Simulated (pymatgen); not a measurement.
# CuI seen with X-rays and with neutrons

CuI (space group P4/nmm, No. 129), with a = 4.090 Å and c = 6.551 Å (computed by DFT). The two patterns below are simulations from the same structure, for Cu Kα₁ radiation (1.5406 Å) and neutrons of 1.909 Å (without magnetic scattering). The axis Q = 4π sin θ/λ doesn’t depend on the wavelength, so lines of the same planes stand at the same place.

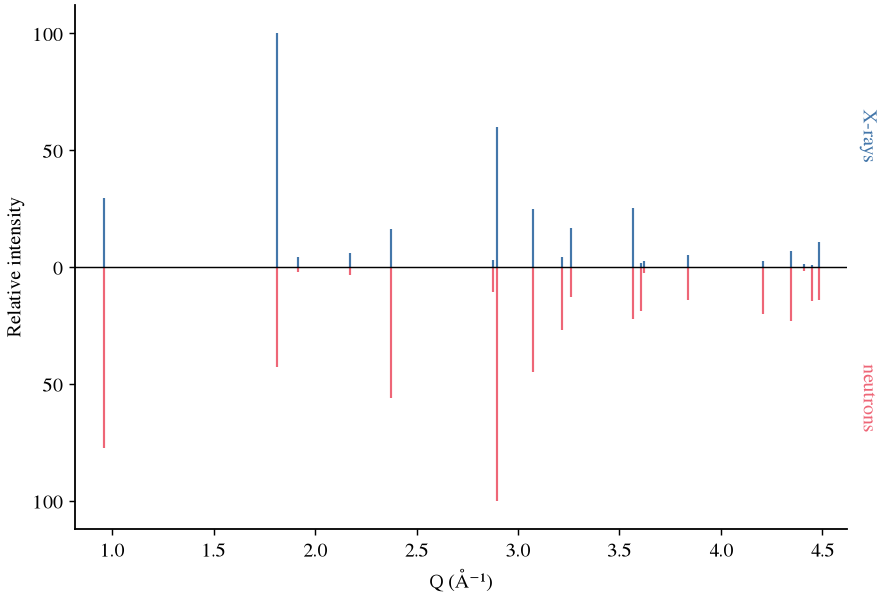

In the range that both cover, (101) (d = 3.470 Å) is the strongest line with X-rays and (112) (d = 2.168 Å) with neutrons. (001) goes from 30 % with X-rays to 77 % with neutrons. (101) goes from 100 % with X-rays to 43 % with neutrons. X-rays scatter from electrons, so I with 53 of them outweighs Cu with 29, and the atoms' scattering falls off towards high Q. Neutrons scatter from nuclei, without such a fall-off, and with scattering lengths that have nothing to do with the number of electrons: 5.3 fm for I and 7.7 fm for Cu. The X-ray pattern was computed with B factors of 0.9 to 1.5 Å², the neutron pattern with a B factor of 1.2 Å². Both patterns are scaled to their strongest line in the range shown; lines under about 1 % are missing. CuI normally takes another structure (F4̄3m).

What the underlying runs cost (pymatgen, CuI), all on 1 thread of Intel Xeon Platinum 8488C (Sapphire Rapids), shared host:

| run | wall time |
| --- | --- |
| X-ray powder pattern | 2.3 s |
| neutron powder pattern | 2.7 s |
